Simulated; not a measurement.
# Atoms in LaAs

LaAs, cubic, space group Fm3̄m (No. 225); a = 6.064 Å. Cell and atoms were relaxed with LDA.

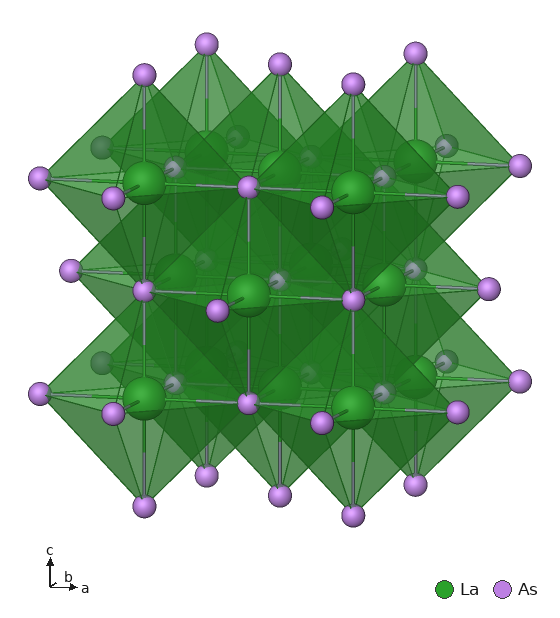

The La atoms sit inside the shaded polyhedra. Thin lines mark the conventional cell. Atoms beyond the cell are drawn where they complete the neighbours of those inside.

Around each La lie six As, at the corners of a regular octahedron, 3.03 Å away. The LaAs₆ octahedra share edges and corners with one another. Each As is bound to six La. Taken together, the bonds run through the whole crystal in three dimensions.

The conventional cell holds 4 formula units in 223.0 Å³, which makes a density of 6.37 g/cm³. The structure is taken as given: this run doesn't tell whether it is the form that the compound takes at room conditions.

Cost of the run (cell relaxation, LDA, LaAs, 2 atoms, k-mesh 11×11×11, cutoff 420 eV): 4.5 s of wall time on 1 thread of AMD EPYC 9R45 (Zen 5), shared host.
